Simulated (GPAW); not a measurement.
# A GW run on TlBr (Pm-3m) in GPAW, with inputs changed

A base run on TlBr (Pm-3m), then changed inputs.

Program: GPAW 26.7.0. Level of theory: PBE and many-body steps on it, plane waves. Results are calculated unless marked as measured.

### Step 1. The structure

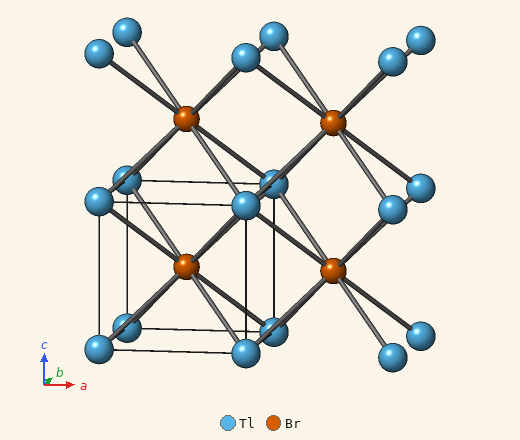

The cell as given, slightly off an axis (thallium blue, bromine orange). 2×1×2 cells are drawn. Some periodic images of atoms are drawn too.

As a file:

```cif
data_structure
_symmetry_space_group_name_H-M 'Pm-3m'
_symmetry_Int_Tables_number 221
_cell_length_a 3.9800
_cell_length_b 3.9800
_cell_length_c 3.9800
_cell_angle_alpha 90.000
_cell_angle_beta 90.000
_cell_angle_gamma 90.000
_cell_volume 63.04
loop_
_atom_site_label
_atom_site_type_symbol
_atom_site_symmetry_multiplicity
_atom_site_Wyckoff_symbol
_atom_site_fract_x
_atom_site_fract_y
_atom_site_fract_z
_atom_site_occupancy
Tl1 Tl 1 a 0.00000 0.00000 0.00000 1
Br1 Br 1 b 0.50000 0.50000 0.50000 1
```

The cell and positions come from the Crystallography Open Database and are kept as given unless a step says otherwise. Spin-orbit coupling is left out unless a step names it.

### Step 2. Base

This step: GPAW 26.7.0; G0W0 on PBE, plane waves, PAW.

G0W0 replaces the xc potential by the self-energy, built once from these orbitals. Only a window of levels is corrected, while the sums run over the empty bands that the input names.

run.py reads:

```python
import json
import numpy as np
from gpaw.mpi import world
from gpaw.response.g0w0 import G0W0

gw = G0W0('full.gpw',
    filename='gw',
    kpts=[0, 4],
    bands=(8, 12),
    ecut=100,
    nbands=143,
    integrate_gamma='WS',
    ppa=True)
gw.calculate()
res = {mode: {k: v for k, v in r.items() if k != 'sigma_eskwn'}
       for mode, r in gw.all_results.items()}

if world.rank == 0:
    with open('result.json', 'w') as f:
        json.dump(res, f, default=lambda x: x.tolist())
```

Command:

```sh
$ mpirun -n 4 gpaw python run.py
```

Numbers of over 12 decimals in the logs are rounded to 6 here.

What it wrote:

```text
Using integrator: PointIntegrator
FrequencyGridDescriptor(from 0.000+0.000j to 0.000+27.211j eV, 2 points)
Nonperiodic BCs:  [False False False]
Using integrator: PointIntegrator
FrequencyGridDescriptor(from 0.000+0.000j to 0.000+27.211j eV, 2 points)
Nonperiodic BCs:  [False False False]
  ___  _ _ _
 |   || | | |
 | | || | | |
 |__ ||_____|
 |___|

BZ k-points: Symmetries present (total): 48

  [... matrices ...]
64 k-points: 4 x 4 x 4 Monkhorst-Pack grid + [1/8,1/8,1/8]
10 k-points in the irreducible part of the Brillouin zone
       k-points in crystal coordinates                weights
   0:     0.00000000    0.00000000    0.00000000          1/64
   1:     0.25000000    0.00000000    0.00000000          6/64
   2:     0.25000000    0.25000000    0.00000000         12/64
   3:     0.25000000    0.25000000    0.25000000          8/64
   4:     0.50000000    0.00000000    0.00000000          3/64
   5:     0.50000000    0.25000000    0.00000000         12/64
   6:     0.50000000    0.25000000    0.25000000         12/64
   7:     0.50000000    0.50000000    0.00000000          3/64
   8:     0.50000000    0.50000000    0.25000000          6/64
   9:     0.50000000    0.50000000    0.50000000          1/64

Distributing spins, k-points and bands (1 x 2 x 4) over 4 processes
Number of blocks: 1

Quasi particle states:
k-points (IBZ indices): [0, 4]
Band range: (8, 12)
  [... matrices ...]
Computational parameters:
Plane wave cut-off: 100 eV
Number of bands: 143
Coulomb cutoff: None
Broadening: 0.1 eV

fxc modes: GW
Kernel: RPA
Using Godby-Needs plasmon-pole approximation:
  Fitting energy: i*E0, E0 = 1.000 Hartree
Summing all q:

Calculating screened Coulomb potential
No Coulomb truncation
FrequencyGridDescriptor(from 0.000+0.000j to 0.000+27.211j eV, 2 points)
Removing empty qpoint cache files...

Calculating chi0 body with:
    Ground state adapter containing:
    Number of spins: 1
    Number of kpoints: 64
    Number of irreducible kpoints: 10
    Number of completely occupied states: 10
    Number of partially occupied states: 10
    Occupied states memory: 1.220703125 M / cpu

    Linear response parametrization:
    q_c: [0.0, 0.0, 0.0]
    Number of frequency points: 2
    Planewave cutoff: 100.0
    Number of bands: 143
    Number of planewaves: 147
    Broadening (eta): 1e-06
    comm.size: 4
    kncomm.size: 4
    blockcomm.size: 1

    Memory estimate of potentially large arrays:
        chi0_wGG: 0.659454 M / cpu
Integrating chi0 body.

Symmetries of q_c:
    Direct symmetries (Uq -> q): 48
    Indirect symmetries (TUq -> q): 0
In total 48 allowed symmetries.

  [... matrices ...]
10 groups of equivalent kpoints. 84.375% reduction.

Integral kind: response function
Integrating chi0 head and wings.

Symmetries of q_c:
    Direct symmetries (Uq -> q): 48
    Indirect symmetries (TUq -> q): 0
In total 48 allowed symmetries.

  [... matrices ...]
10 groups of equivalent kpoints. 84.375% reduction.

Integral kind: response function wings

Calculating chi0 body with:
    Ground state adapter containing:
    Number of spins: 1
    Number of kpoints: 64
    Number of irreducible kpoints: 10
    Number of completely occupied states: 10
    Number of partially occupied states: 10
    Occupied states memory: 1.220703125 M / cpu

[... the further q-points ...]

Results:
f:      Occupation numbers
eps:     KS-eigenvalues [eV]
vxc:     KS vxc [eV]
exx:     Exact exchange [eV]
sigma:   Self-energies [eV]
dsigma:  Self-energy derivatives
Z:       Renormalization factors
qp:      QP-energies [eV]

k-point 0 (0): (0.000, 0.000, 0.000)                GW
band       f     eps     vxc     exx   sigma  dsigma       Z      qp
                                                                   GW
   8   1.000   1.839 -15.021 -18.730   2.575  -0.278   0.782   0.950
   9   1.000   1.839 -15.021 -18.730   2.575  -0.278   0.782   0.950
  10   0.000  10.163  -9.274  -5.135  -4.021  -0.215   0.823  10.261
  11   0.000  10.163  -9.274  -5.135  -4.021  -0.215   0.823  10.261

k-point 1 (4): (0.500, 0.000, 0.000)                GW
band       f     eps     vxc     exx   sigma  dsigma       Z      qp
                                                                   GW
   8   1.000   2.341 -16.115 -19.673   2.512  -0.274   0.785   1.519
   9   1.000   3.171 -16.654 -18.881   1.381  -0.249   0.800   2.494
  10   0.000   4.983 -10.224  -6.880  -3.100  -0.208   0.828   5.184
  11   0.000   8.878 -11.053  -6.604  -3.803  -0.220   0.820   9.408
```

Elapsed: 24 s, on 4 MPI ranks of Arm Neoverse V2, shared host; peak memory 1.1 GiB.

Numbers from this step:

```
G0W0 gap on the points computed              : 2.690 eV
least direct G0W0 gap on the computed points : 2.690 eV
Z at the valence top                         : 0.8004
Z at the conduction bottom                   : 0.8277
starting gap on the mesh                     : 1.811 eV
k of the valence top                         : 0.5, 0, 0
k of the conduction bottom                   : 0.5, 0, 0
```

The gap on the mesh goes from 1.81 eV to 2.69 eV, a correction of +0.88 eV.

### Step 3. Treatment of q = 0

Edit run.py of step 2 so:

```diff
@@ -11,3 +11,3 @@
     nbands=143,
-    integrate_gamma='WS',
+    integrate_gamma='1BZ',
     ppa=True)
```

Command:

```sh
$ mpirun -n 4 gpaw python run.py
```

What it wrote:

```text
Using integrator: PointIntegrator
FrequencyGridDescriptor(from 0.000+0.000j to 0.000+27.211j eV, 2 points)
Nonperiodic BCs:  [False False False]
Using integrator: PointIntegrator
FrequencyGridDescriptor(from 0.000+0.000j to 0.000+27.211j eV, 2 points)
Nonperiodic BCs:  [False False False]
  ___  _ _ _
 |   || | | |
 | | || | | |
 |__ ||_____|
 |___|

BZ k-points: Symmetries present (total): 48

  [... matrices ...]
64 k-points: 4 x 4 x 4 Monkhorst-Pack grid + [1/8,1/8,1/8]
10 k-points in the irreducible part of the Brillouin zone
       k-points in crystal coordinates                weights
   0:     0.00000000    0.00000000    0.00000000          1/64
   1:     0.25000000    0.00000000    0.00000000          6/64
   2:     0.25000000    0.25000000    0.00000000         12/64
[...]
8:     0.50000000    0.50000000    0.25000000          6/64
   9:     0.50000000    0.50000000    0.50000000          1/64

Distributing spins, k-points and bands (1 x 2 x 4) over 4 processes
Number of blocks: 1

Quasi particle states:
k-points (IBZ indices): [0, 4]
Band range: (8, 12)
  [... matrices ...]
Computational parameters:
Plane wave cut-off: 100 eV
Number of bands: 143
Coulomb cutoff: None
Broadening: 0.1 eV

fxc modes: GW
Kernel: RPA
Using Godby-Needs plasmon-pole approximation:
  Fitting energy: i*E0, E0 = 1.000 Hartree
Summing all q:

Calculating screened Coulomb potential
No Coulomb truncation
FrequencyGridDescriptor(from 0.000+0.000j to 0.000+27.211j eV, 2 points)
Removing empty qpoint cache files...

Calculating chi0 body with:
    Ground state adapter containing:
    Number of spins: 1
    Number of kpoints: 64
    Number of irreducible kpoints: 10
    Number of completely occupied states: 10
    Number of partially occupied states: 10
[...]
q_c: [0.0, 0.0, 0.0]
    Number of frequency points: 2
    Planewave cutoff: 100.0
    Number of bands: 143
    Number of planewaves: 147
    Broadening (eta): 1e-06
    comm.size: 4
    kncomm.size: 4
    blockcomm.size: 1

    Memory estimate of potentially large arrays:
        chi0_wGG: 0.659454 M / cpu
Integrating chi0 body.

Symmetries of q_c:
    Direct symmetries (Uq -> q): 48
    Indirect symmetries (TUq -> q): 0
In total 48 allowed symmetries.

  [... matrices ...]
10 groups of equivalent kpoints. 84.375% reduction.

Integral kind: response function
Integrating chi0 head and wings.

Symmetries of q_c:
    Direct symmetries (Uq -> q): 48
    Indirect symmetries (TUq -> q): 0
In total 48 allowed symmetries.

  [... matrices ...]
10 groups of equivalent kpoints. 84.375% reduction.

Integral kind: response function wings

Calculating chi0 body with:
    Ground state adapter containing:
    Number of spins: 1
    Number of kpoints: 64
    Number of irreducible kpoints: 10
    Number of completely occupied states: 10
    Number of partially occupied states: 10
    Occupied states memory: 1.220703125 M / cpu

[... the further q-points ...]

Results:
f:      Occupation numbers
eps:     KS-eigenvalues [eV]
vxc:     KS vxc [eV]
exx:     Exact exchange [eV]
sigma:   Self-energies [eV]
dsigma:  Self-energy derivatives
Z:       Renormalization factors
qp:      QP-energies [eV]

k-point 0 (0): (0.000, 0.000, 0.000)                GW
band       f     eps     vxc     exx   sigma  dsigma       Z      qp
                                                                   GW
   8   1.000   1.839 -15.021 -18.730   2.559  -0.279   0.782   0.939
   9   1.000   1.839 -15.021 -18.730   2.556  -0.279   0.782   0.937
  10   0.000  10.163  -9.274  -5.135  -4.033  -0.216   0.823  10.250
[...]
k-point 1 (4): (0.500, 0.000, 0.000)                GW
band       f     eps     vxc     exx   sigma  dsigma       Z      qp
                                                                   GW
[...]
10   0.000   4.983 -10.224  -6.880  -3.111  -0.209   0.827   5.175
  11   0.000   8.878 -11.053  -6.604  -3.802  -0.220   0.819   9.408
```

Wall time 3.1 min (4 MPI ranks); peak memory 1.2 GiB; 12 min of CPU time.

Numbers from this step:

| Quantity | Value |
| --- | --- |
| G0W0 gap on the points computed | 2.701 eV |
| least direct G0W0 gap on the computed points | 2.701 eV |
| Z at the valence top | 0.7999 |
| Z at the conduction bottom | 0.8274 |
| starting gap on the mesh | 1.811 eV |
| k of the valence top | 0.5, 0, 0 |
| k of the conduction bottom | 0.5, 0, 0 |

Against G0W0 in GPAW (4×4×4 mesh, 143 bands, screening to 100 eV, Godby-Needs plasmon pole), the gap moves by +0.011 eV.

### Step 4. Fewer bands

Edit run.py of step 3 so:

```diff
@@ -10,4 +10,4 @@
     ecut=100,
-    nbands=143,
-    integrate_gamma='1BZ',
+    nbands=14,
+    integrate_gamma='WS',
     ppa=True)
```

Command:

```sh
$ mpirun -n 4 gpaw python run.py
```

What it wrote:

```text
Using integrator: PointIntegrator
FrequencyGridDescriptor(from 0.000+0.000j to 0.000+27.211j eV, 2 points)
Nonperiodic BCs:  [False False False]
Using integrator: PointIntegrator
FrequencyGridDescriptor(from 0.000+0.000j to 0.000+27.211j eV, 2 points)
Nonperiodic BCs:  [False False False]
  ___  _ _ _
 |   || | | |
 | | || | | |
 |__ ||_____|
 |___|

BZ k-points: Symmetries present (total): 48

  [... matrices ...]
64 k-points: 4 x 4 x 4 Monkhorst-Pack grid + [1/8,1/8,1/8]
10 k-points in the irreducible part of the Brillouin zone
       k-points in crystal coordinates                weights
   0:     0.00000000    0.00000000    0.00000000          1/64
   1:     0.25000000    0.00000000    0.00000000          6/64
   2:     0.25000000    0.25000000    0.00000000         12/64
[...]
8:     0.50000000    0.50000000    0.25000000          6/64
   9:     0.50000000    0.50000000    0.50000000          1/64

Distributing spins, k-points and bands (1 x 2 x 4) over 4 processes
Number of blocks: 1

Quasi particle states:
k-points (IBZ indices): [0, 4]
Band range: (8, 12)
  [... matrices ...]
Computational parameters:
Plane wave cut-off: 100 eV
Number of bands: 14
Coulomb cutoff: None
Broadening: 0.1 eV

fxc modes: GW
Kernel: RPA
Using Godby-Needs plasmon-pole approximation:
  Fitting energy: i*E0, E0 = 1.000 Hartree
Summing all q:

Calculating screened Coulomb potential
No Coulomb truncation
FrequencyGridDescriptor(from 0.000+0.000j to 0.000+27.211j eV, 2 points)
Removing empty qpoint cache files...

Calculating chi0 body with:
    Ground state adapter containing:
    Number of spins: 1
    Number of kpoints: 64
    Number of irreducible kpoints: 10
    Number of completely occupied states: 10
    Number of partially occupied states: 10
[...]
q_c: [0.0, 0.0, 0.0]
    Number of frequency points: 2
    Planewave cutoff: 100.0
    Number of bands: 14
    Number of planewaves: 147
    Broadening (eta): 1e-06
    comm.size: 4
    kncomm.size: 4
    blockcomm.size: 1

    Memory estimate of potentially large arrays:
        chi0_wGG: 0.659454 M / cpu
Integrating chi0 body.

Symmetries of q_c:
    Direct symmetries (Uq -> q): 48
    Indirect symmetries (TUq -> q): 0
In total 48 allowed symmetries.

  [... matrices ...]
10 groups of equivalent kpoints. 84.375% reduction.

Integral kind: response function
Integrating chi0 head and wings.

Symmetries of q_c:
    Direct symmetries (Uq -> q): 48
    Indirect symmetries (TUq -> q): 0
In total 48 allowed symmetries.

  [... matrices ...]
10 groups of equivalent kpoints. 84.375% reduction.

Integral kind: response function wings

Calculating chi0 body with:
    Ground state adapter containing:
    Number of spins: 1
    Number of kpoints: 64
    Number of irreducible kpoints: 10
    Number of completely occupied states: 10
    Number of partially occupied states: 10
    Occupied states memory: 1.220703125 M / cpu

[... the further q-points ...]

Results:
f:      Occupation numbers
eps:     KS-eigenvalues [eV]
vxc:     KS vxc [eV]
exx:     Exact exchange [eV]
sigma:   Self-energies [eV]
dsigma:  Self-energy derivatives
Z:       Renormalization factors
qp:      QP-energies [eV]

k-point 0 (0): (0.000, 0.000, 0.000)                GW
band       f     eps     vxc     exx   sigma  dsigma       Z      qp
                                                                   GW
   8   1.000   1.839 -15.021 -18.730   3.718  -0.320   0.758   1.844
   9   1.000   1.839 -15.021 -18.730   3.721  -0.320   0.758   1.847
  10   0.000  10.163  -9.274  -5.135  -1.880  -0.207   0.829  12.035
[...]
k-point 1 (4): (0.500, 0.000, 0.000)                GW
band       f     eps     vxc     exx   sigma  dsigma       Z      qp
                                                                   GW
[...]
10   0.000   4.983 -10.224  -6.880  -1.645  -0.202   0.832   6.396
  11   0.000   8.878 -11.053  -6.604  -1.903  -0.204   0.831  10.993
```

The job ended after 7.1 s (4 MPI ranks; peak memory 1 GiB; 28 s of CPU time).

Numbers from this step:

- G0W0 gap on the points computed: 2.854 eV
- least direct G0W0 gap on the computed points: 2.854 eV
- Z at the valence top: 0.7938
- Z at the conduction bottom: 0.8321
- starting gap on the mesh: 1.811 eV
- k of the valence top: 0.5, 0, 0
- k of the conduction bottom: 0.5, 0, 0

(Part 1 of 2 ends here.)

[Paths, hosts, dates, memory and timing lines, banners, echoed tables and standing remarks are left out of the program output.]

[Logs are printed without paths, hosts, clocks, repeated set-up lines and the standing remarks that a program may print on its own settings, such as how far it seeks lower states.]

[Runs of the session that timed out or met a known fault of the program may be left out.]

[Hosts, paths, dates, database ids (printed as entryN), source tags and the programs' standing remarks are cut or masked in the printed files.]
